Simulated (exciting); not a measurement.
Two BSE runs for the Rb L₃ edge of RbBr, space group Fm-3m. Run A: exciting, all-electron LAPW+lo, LDA, exchange and screened direct term (singlet BSE), 3×3×3 shifted k points, 34 conduction bands, |G+q| up to 3 bohr⁻¹ (2 in the exchange term), full RPA screening with nempty = 61, Lorentzian half width 0.64 eV. Run B differs in one setting: k mesh, kernel cutoff, basis, band set, screening or width.

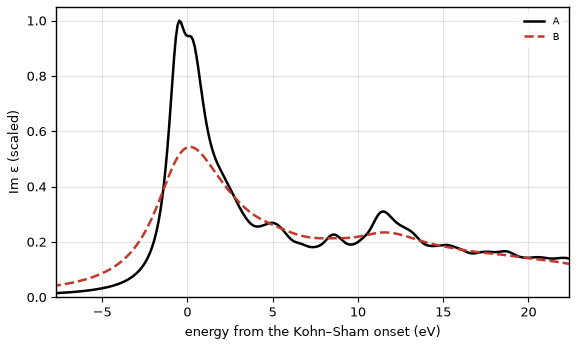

Energy from the Kohn–Sham onset, core level to the lowest empty state found on the meshes used; one zero for both, scaled to A's maximum.

The database entry behind the starting cell differs from later determinations by our own check (about 0.5 % short), so it need not match the best structure at ambient conditions.

Question: Which is the likeliest?

The half width (eV) from 0.64 to 1.92. Against run A the r.m.s. difference is 33 %. The highest maximum lies at 0.1 eV (0.54), against -0.5 eV (1.00). Only the width of each line changes; the area stays. A table step wider than the lines misses their tops. Other settings could leave a like mark; this is the change that was made.

Wall times in the study that this comes from, which may hold more runs than are used here (exciting, LDA, LAPW, RbBr, 2 atoms, k-mesh 3×3×3), on shared hosts:

| run | empty bands | hardware | runs | wall time |
| --- | --- | --- | --- | --- |
| SCF | – | 4 MPI ranks of Arm Neoverse V2 | 2 | 14 to 20 s each |
| core-level BSE | 34 | 4 MPI ranks of Arm Neoverse V2 | 1 | 5.5 min |
| core-level BSE, from stored matrix elements | 34 | 4 threads of Arm Neoverse V2 | 1 | 24 s |

Each time is that of one step. Some steps read the files of earlier runs, which need not all be listed here.

[Hosts, paths, dates, database ids (printed as entryN), source tags and the programs' standing remarks are cut or masked in the printed files.]
